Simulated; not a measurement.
# C₂H₅F₃OSi: a spread of methods and bases

Aim: run C₂H₅F₃OSi under a spread of inputs, and see what each costs and gives.

Program: an electronic-structure code, Gaussian basis. Level of theory: the settings change from run to run. These are calculated values, not measurements.

## Step 1: The geometry

An earlier PBE0-D4 in a triple-zeta def2 set relaxation fixed the geometry.

SMILES `FC(F)(F)CO[SiH3]`, 12 atoms, charge 0, spin multiplicity 1.

Atoms are counted from 1 here; the program's logs count them from 0.

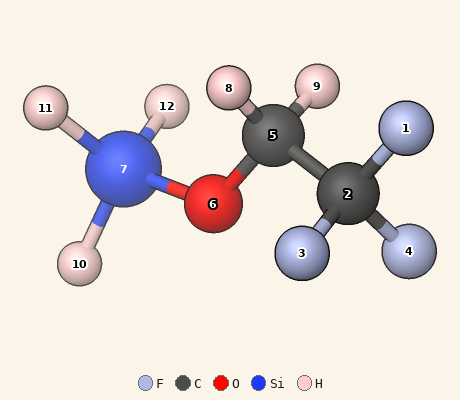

The structure; fluorine light blue, carbon dark grey, oxygen red, silicon blue, hydrogen pink; atoms are numbered from 1 in the order of the file.

As a file:

```xyz
12
charge 0, multiplicity 1
F    -1.6293   -1.2512    2.0684
C    -1.2812   -1.1422    0.7783
F    -2.3770   -0.8317    0.0850
F    -0.8651   -2.3398    0.3654
C    -0.2039   -0.0883    0.6381
O     0.1544    0.0212   -0.7021
Si    1.3129    1.0583   -1.2535
H    -0.6136    0.8476    1.0375
H     0.6367   -0.3998    1.2703
H     1.3812    0.8527   -2.7154
H     0.9419    2.4622   -0.9284
H     2.6199    0.7558   -0.6095
```

## Step 2: r2SCAN/x2c-TZVPPall

Options: unrestricted orbitals, density fitting with def2-universal-jkfit.

File in.yaml:

```yaml
crystal:
  periodic: [false, false, false]
  atoms:
    - {symbol: F, position_ang: [-1.629256, -1.251227, 2.068367]}
    - {symbol: C, position_ang: [-1.281228, -1.142209, 0.778323]}
    - {symbol: F, position_ang: [-2.377025, -0.831675, 0.084972]}
    - {symbol: F, position_ang: [-0.865052, -2.339817, 0.365401]}
    - {symbol: C, position_ang: [-0.203920, -0.088300, 0.638058]}
    - {symbol: O, position_ang: [0.154419, 0.021234, -0.702133]}
    - {symbol: Si, position_ang: [1.312919, 1.058287, -1.253503]}
    - {symbol: H, position_ang: [-0.613623, 0.847555, 1.037502]}
    - {symbol: H, position_ang: [0.636650, -0.399770, 1.270315]}
    - {symbol: H, position_ang: [1.381241, 0.852681, -2.715419]}
    - {symbol: H, position_ang: [0.941904, 2.462225, -0.928432]}
    - {symbol: H, position_ang: [2.619870, 0.755816, -0.609451]}
basis:
  gaussian: {orbitals: x2c-TZVPPall, fitting: {mean_field: def2-universal-jkfit}}
magnetization: {spin_polarized: true, initial_magnetization: 0}
hamiltonian: {xc: {name: r2SCAN}}
```

Run with:

```sh
$ dft run in.yaml --threads 4 --pin off --events-out ev --progress --plain --max-ram 11315MiB
```

The program printed:

```text
Functional definition: r2SCAN
  name "r2SCAN"
  cite "Furness, Kaplan, Ning, Perdew & Sun, J. Phys. Chem. Lett. 11, 8208 (2020) doi:10.1021/acs.jpclett.0c02405"
  cite "Furness, Kaplan, Ning, Perdew & Sun, J. Phys. Chem. Lett. 11, 9248 (2020) doi:10.1021/acs.jpclett.0c03077"
  parent r2scan
  parameter k0 = 0.174
  parameter k1 = 0.065
  parameter a1 = 4.9479
  exchange = r2scan_x(k0 = k0, k1 = k1, a1 = a1)
  correlation = r2scan_c
676 factors; integrals over basis functions are off by at most 1.7e0 eV
mean field evaluation 1: about -20250.7876 eV, gradient 4.4e1 eV
mean field evaluation 2: about -20238.2743 eV, gradient 7.3e1 eV
mean field evaluation 4: about -20257.0081 eV, gradient 4.0e0 eV
mean field evaluation 8: about -20257.0583 eV, gradient 1.7e-1 eV
mean field evaluation 16: about -20257.0584 eV, gradient 1.7e-5 eV
mean field -20257.05837893 eV, -744.4331646983 hartree, gradient 1.7e-5 eV, S^2 0.000000; 0 other end points of the search recorded, 0 dependent functions left out
reference -20257.05839232 eV, -744.4331651905 hartree; 33, 33 occupied and 265, 265 virtual orbitals, 676 factors
Total energy: -20257.05839232 eV, -744.4331651905 hartree
Relativity: scalar
```

It took 2.9 s on 4 threads of AMD EPYC 9R45, shared host.

⟨S²⟩ 0.000.

## Step 3: revPBE/def2-mTZVPP

Options: charge -1, multiplicity 2, D4 dispersion.

in.yaml: that of step 2 with these lines changed.

```diff
@@ -16,4 +16,5 @@
 basis:
-  gaussian: {orbitals: x2c-TZVPPall, fitting: {mean_field: def2-universal-jkfit}}
-magnetization: {spin_polarized: true, initial_magnetization: 0}
-hamiltonian: {xc: {name: r2SCAN}}
+  gaussian: {orbitals: def2-mTZVPP}
+total_charge: -1
+magnetization: {spin_polarized: true, initial_magnetization: 1}
+hamiltonian: {xc: {name: revPBE}, dispersion: d4}
```

The command is unchanged.

The program printed:

```text
Functional definition: revPBE
  name "revPBE"
  cite "Zhang & Yang, Phys. Rev. Lett. 80, 890 (1998) doi:10.1103/PhysRevLett.80.890"
  cite "Perdew, Burke & Ernzerhof, Phys. Rev. Lett. 77, 3865 (1996) doi:10.1103/PhysRevLett.77.3865"
  parameter kappa = 1.245
  parameter beta = 0.06672455060314922
  exchange = pbe_x(kappa = kappa, mu = beta*pi^2/3)
  correlation = pbe_c(beta = beta)
1509 factors; their error is unknown
mean field evaluation 1: about -20224.2546 eV, gradient 3.3e1 eV
mean field evaluation 2: about -20206.1815 eV, gradient 7.0e1 eV
mean field evaluation 4: about -20229.1022 eV, gradient 5.3e0 eV
mean field evaluation 8: about -20229.1923 eV, gradient 2.4e-1 eV
mean field evaluation 16: about -20229.1645 eV, gradient 3.2e-4 eV
mean field -20229.16452956 eV, -743.4080846413 hartree, gradient 4.4e-5 eV, S^2 0.751572; 0 other end points of the search recorded, 0 dependent functions left out
reference -20229.16458739 eV, -743.4080867662 hartree; 34, 33 occupied and 152, 153 virtual orbitals, 1509 factors
Total energy: -20230.06610105 eV, -743.4412167823 hartree
```

Wall time 1.2 s (4 threads of AMD EPYC 9R45, shared host).

⟨S²⟩ 0.752.

## Step 4: RPA/def2-SVPD

Set apart from the defaults: atoms shaken by 0.03 Å, finite nuclei, correlated electrons set to all.

File in.yaml:

```yaml
crystal:
  periodic: [false, false, false]
  atoms:
    - {symbol: F, position_ang: [-1.645488, -1.249417, 2.081614]}
    - {symbol: C, position_ang: [-1.299488, -1.132256, 0.791276]}
    - {symbol: F, position_ang: [-2.381308, -0.838034, 0.034700]}
    - {symbol: F, position_ang: [-0.889815, -2.371045, 0.374652]}
    - {symbol: C, position_ang: [-0.199602, -0.076618, 0.590024]}
    - {symbol: O, position_ang: [0.204742, -0.035303, -0.640643]}
    - {symbol: Si, position_ang: [1.288778, 1.032431, -1.274877]}
    - {symbol: H, position_ang: [-0.615513, 0.855270, 1.076715]}
    - {symbol: H, position_ang: [0.633578, -0.398607, 1.280165]}
    - {symbol: H, position_ang: [1.331283, 0.851425, -2.730178]}
    - {symbol: H, position_ang: [0.905822, 2.466734, -0.880467]}
    - {symbol: H, position_ang: [2.663408, 0.731509, -0.583794]}
basis:
  gaussian: {orbitals: def2-SVPD, nuclear_model: gaussian}
hamiltonian: {xc: {name: HF}}
correlation: {method: rpa, electrons: all}
```

Same command.

The program printed:

```text
Functional definition: HF
  name "HF"
  cite "Fock, Z. Phys. 61, 126 (1930) doi:10.1007/BF01340294"
  parent pbe
  exchange = exact_x
  correlation = 0
1914 factors; integrals over basis functions are off by at most 1.0e-3 eV
mean field evaluation 1: about -20141.1394 eV, gradient 5.0e1 eV
mean field evaluation 2: about -20141.1456 eV, gradient 5.0e1 eV
mean field evaluation 4: about -20146.2092 eV, gradient 4.2e0 eV
mean field evaluation 8: about -20146.2683 eV, gradient 2.7e-4 eV
mean field -20146.26827124 eV, -740.3617033371 hartree, gradient 8.2e-7 eV, S^2 0.000000; 0 other end points of the search recorded, 0 dependent functions left out
reference -20146.26827124 eV, -740.3617033371 hartree; 33, 33 occupied and 163, 163 virtual orbitals, 1914 factors
Total energy: -20182.51235568 eV, -741.6936488730 hartree
```

It took 2.1 s on 4 threads of AMD EPYC 9R45, shared host; peak memory 0.66 GiB.

## Step 5: HSE06/aug-cc-pVDZ

This run has unrestricted orbitals, D3(BJ) dispersion, the search for lower states set to off.

File in.yaml:

```yaml
crystal:
  periodic: [false, false, false]
  atoms:
    - {symbol: F, position_ang: [-1.629256, -1.251227, 2.068367]}
    - {symbol: C, position_ang: [-1.281228, -1.142209, 0.778323]}
    - {symbol: F, position_ang: [-2.377025, -0.831675, 0.084972]}
    - {symbol: F, position_ang: [-0.865052, -2.339817, 0.365401]}
    - {symbol: C, position_ang: [-0.203920, -0.088300, 0.638058]}
    - {symbol: O, position_ang: [0.154419, 0.021234, -0.702133]}
    - {symbol: Si, position_ang: [1.312919, 1.058287, -1.253503]}
    - {symbol: H, position_ang: [-0.613623, 0.847555, 1.037502]}
    - {symbol: H, position_ang: [0.636650, -0.399770, 1.270315]}
    - {symbol: H, position_ang: [1.381241, 0.852681, -2.715419]}
    - {symbol: H, position_ang: [0.941904, 2.462225, -0.928432]}
    - {symbol: H, position_ang: [2.619870, 0.755816, -0.609451]}
basis:
  gaussian: {orbitals: aug-cc-pVDZ}
magnetization: {spin_polarized: true, initial_magnetization: 0}
hamiltonian: {xc: {name: HSE06}, dispersion: d3bj}
scf: {lower_state_search: off}
```

Same command.

The program printed:

```text
Functional definition: HSE06
  name "HSE06"
  cite "Heyd, Scuseria & Ernzerhof, J. Chem. Phys. 118, 8207 (2003) doi:10.1063/1.1564060"
  cite "Krukau, Vydrov, Izmaylov & Scuseria, J. Chem. Phys. 125, 224106 (2006) doi:10.1063/1.2404663"
  cite "Heyd & Scuseria, J. Chem. Phys. 120, 7274 (2004) doi:10.1063/1.1668634"
  cite "Ernzerhof & Perdew, J. Chem. Phys. 109, 3313 (1998) doi:10.1063/1.476928"
  cite "Perdew, Burke & Ernzerhof, Phys. Rev. Lett. 77, 3865 (1996) doi:10.1103/PhysRevLett.77.3865"
  parent pbe
  parameter a = 0.25
  parameter omega = 0.11/bohr
  # The whole range is PBE's own exchange, as in plane waves. The composition of these papers is wPBEh.
  exchange = pbe_x - a*pbe_x_sr(omega) + a*exact_x_sr(omega)
  correlation = pbe_c
these checks for a lower state are left out or cut short: stability, starts, cluster_reference, orbital_swaps, neighbouring_geometries, increment
1864 factors; their error is unknown
244 factors; integrals over basis functions are off by at most 5.4e-7 eV
mean field evaluation 1: about -20210.7280 eV, gradient 4.0e1 eV
mean field evaluation 2: about -20202.3680 eV, gradient 6.1e1 eV
mean field evaluation 4: about -20216.4867 eV, gradient 2.9e0 eV
mean field evaluation 8: about -20216.5115 eV, gradient 4.2e-2 eV
mean field evaluation 16: about -20216.6114 eV, gradient 1.3e-4 eV
mean field -20216.61140147 eV, -742.9467656927 hartree, gradient 8.9e-6 eV, S^2 0.000000; 0 other end points of the search recorded, 0 dependent functions left out
reference -20216.61147894 eV, -742.9467685396 hartree; 33, 33 occupied and 177, 177 virtual orbitals, 1864 factors
Total energy: -20216.75878360 eV, -742.9521818860 hartree
Checks for a lower state left out: stability, starts, cluster_reference, orbital_swaps, neighbouring_geometries, increment
```

It took 2 s on 4 threads of AMD EPYC 9R45, shared host; peak memory 0.89 GiB.

⟨S²⟩ 0.000.

## Step 6: B2PLYP/def2-SVP

This run has multiplicity 3, atoms shaken by 0.15 Å.

File in.yaml:

```yaml
crystal:
  periodic: [false, false, false]
  atoms:
    - {symbol: F, position_ang: [-1.623408, -1.016857, 2.023260]}
    - {symbol: C, position_ang: [-1.402192, -1.293456, 0.965772]}
    - {symbol: F, position_ang: [-2.221405, -0.961055, 0.041096]}
    - {symbol: F, position_ang: [-1.174960, -2.375998, 0.380905]}
    - {symbol: C, position_ang: [0.171844, -0.360883, 0.895912]}
    - {symbol: O, position_ang: [0.286224, 0.072848, -0.765948]}
    - {symbol: Si, position_ang: [1.562292, 0.983471, -1.313747]}
    - {symbol: H, position_ang: [-0.674437, 0.822337, 0.935329]}
    - {symbol: H, position_ang: [0.552929, -0.362949, 1.240574]}
    - {symbol: H, position_ang: [1.231857, 0.958989, -2.687664]}
    - {symbol: H, position_ang: [0.777410, 2.652210, -0.909743]}
    - {symbol: H, position_ang: [2.606653, 0.798202, -0.601437]}
basis:
  gaussian: {orbitals: def2-SVP}
magnetization: {spin_polarized: true, initial_magnetization: 2}
hamiltonian: {xc: {name: B2PLYP}}
```

The command is unchanged.

The program printed:

```text
Functional definition: B2PLYP
  name "B2PLYP"
  cite "Grimme, J. Chem. Phys. 124, 034108 (2006) doi:10.1063/1.2148954"
  cite "Becke, Phys. Rev. A 38, 3098 (1988) doi:10.1103/PhysRevA.38.3098"
  cite "Lee, Yang & Parr, Phys. Rev. B 37, 785 (1988) doi:10.1103/PhysRevB.37.785"
  parameter a = 0.53
  parameter c = 0.27
  exchange = (1 - a)*b88_x + a*exact_x
  correlation = (1 - c)*lyp_c + c*(mp2_os + mp2_ss)
1225 factors; integrals over basis functions are off by at most 1.1e-3 eV
mean field evaluation 1: about -20140.9462 eV, gradient 5.7e1 eV
mean field evaluation 2: about -20141.0762 eV, gradient 5.7e1 eV
mean field evaluation 4: about -20155.6495 eV, gradient 2.0e1 eV
mean field evaluation 8: about -20158.3502 eV, gradient 1.3e0 eV
mean field evaluation 16: about -20158.4617 eV, gradient 4.1e-2 eV
mean field evaluation 32: about -20158.4617 eV, gradient 5.2e-5 eV
mean field evaluation 64: about -20112.2700 eV, gradient 5.2e1 eV
mean field evaluation 96: about -20157.5939 eV, gradient 1.6e-1 eV
mean field -20158.46173789 eV, -740.8098049714 hartree, gradient 6.8e-6 eV, S^2 2.025554; 4 other end points of the search recorded, 0 dependent functions left out
11 core orbitals not correlated: weight in the atoms' cores, before any rotation towards them, 1.000 or more for the frozen orbitals, at most 0.000 for the correlated occupied ones
reference -20158.46190156 eV, -740.8098109862 hartree; 23, 21 occupied and 93, 95 virtual orbitals, 1225 factors
second order -35.71206870 eV of doubles, -0.00000000 eV of singles
Total energy: -20168.10416011 eV, -741.1641574521 hartree
```

Wall time 4.6 s (4 threads of AMD EPYC 9R45, shared host); peak memory 0.66 GiB.

⟨S²⟩ 2.026.

## Step 7: RPA/def2-TZVP

Set apart from the defaults: charge -1, multiplicity 2, atoms shaken by 0.03 Å.

File in.yaml:

```yaml
crystal:
  periodic: [false, false, false]
  atoms:
    - {symbol: F, position_ang: [-1.650217, -1.276561, 2.044155]}
    - {symbol: C, position_ang: [-1.356617, -1.161044, 0.809814]}
    - {symbol: F, position_ang: [-2.386641, -0.854774, 0.108543]}
    - {symbol: F, position_ang: [-0.908737, -2.335299, 0.401453]}
    - {symbol: C, position_ang: [-0.202656, -0.105596, 0.570850]}
    - {symbol: O, position_ang: [0.102472, 0.033858, -0.707778]}
    - {symbol: Si, position_ang: [1.314145, 1.078267, -1.246184]}
    - {symbol: H, position_ang: [-0.570480, 0.766639, 1.069707]}
    - {symbol: H, position_ang: [0.630577, -0.388392, 1.264049]}
    - {symbol: H, position_ang: [1.359313, 0.839534, -2.747870]}
    - {symbol: H, position_ang: [0.965459, 2.446785, -0.926274]}
    - {symbol: H, position_ang: [2.624911, 0.766697, -0.658627]}
basis:
  gaussian: {orbitals: def2-TZVP}
total_charge: -1
magnetization: {spin_polarized: true, initial_magnetization: 1}
hamiltonian: {xc: {name: HF}}
correlation: {method: rpa}
```

The command is unchanged.

The program printed:

```text
Functional definition: HF
  name "HF"
  cite "Fock, Z. Phys. 61, 126 (1930) doi:10.1007/BF01340294"
  parent pbe
  exchange = exact_x
  correlation = 0
1713 factors; integrals over basis functions are off by at most 1.4e-3 eV
mean field evaluation 1: about -20155.8642 eV, gradient 3.4e1 eV
mean field evaluation 2: about -20155.8840 eV, gradient 3.4e1 eV
mean field evaluation 4: about -20161.0423 eV, gradient 3.6e0 eV
mean field evaluation 8: about -20161.1500 eV, gradient 2.5e-1 eV
mean field evaluation 16: about -20161.1541 eV, gradient 2.3e-6 eV
mean field -20161.15407827 eV, -740.9087466555 hartree, gradient 2.3e-6 eV, S^2 0.755701; 2 other end points of the search recorded, 0 dependent functions left out
11 core orbitals not correlated: weight in the atoms' cores, before any rotation towards them, 1.000 or more for the frozen orbitals, at most 0.000 for the correlated occupied ones
reference -20161.15407827 eV, -740.9087466555 hartree; 23, 22 occupied and 219, 220 virtual orbitals, 1713 factors
Total energy: -20206.53016165 eV, -742.5762869627 hartree
```

Run time: 4.9 s. Hardware: 4 threads of AMD EPYC 9R45, shared host; peak memory 0.83 GiB.

⟨S²⟩ 0.756.

(Part 1 of 2 ends here.)
